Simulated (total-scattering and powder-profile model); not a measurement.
# Pair distribution function of TiC

TiC, cubic, space group Fm3̄m (No. 225); a = 4.319 Å. The reduced pair distribution function G(r) below was computed from this structure for X-rays, with data up to Q = 18 Å⁻¹.

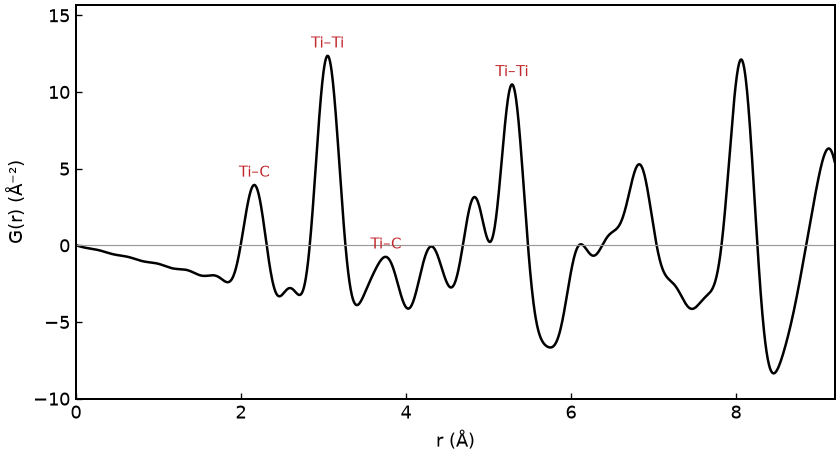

Ti–C pairs make the first peak, at 2.16 Å. In the structure Ti has six C neighbours at 2.16 Å. Next come C–C pairs at 3.05 Å and Ti–Ti pairs at 3.05 Å. Below the first distance there are no pairs, so G(r) falls along −4πρ₀r, here with ρ₀ = 0.099 atoms/Å³; the ripples on that line and between the peaks come from the cut at Q = 18 Å⁻¹. With X-rays a pair counts by the product of its electrons: Ti–Ti weighs 13 times as much as C–C.
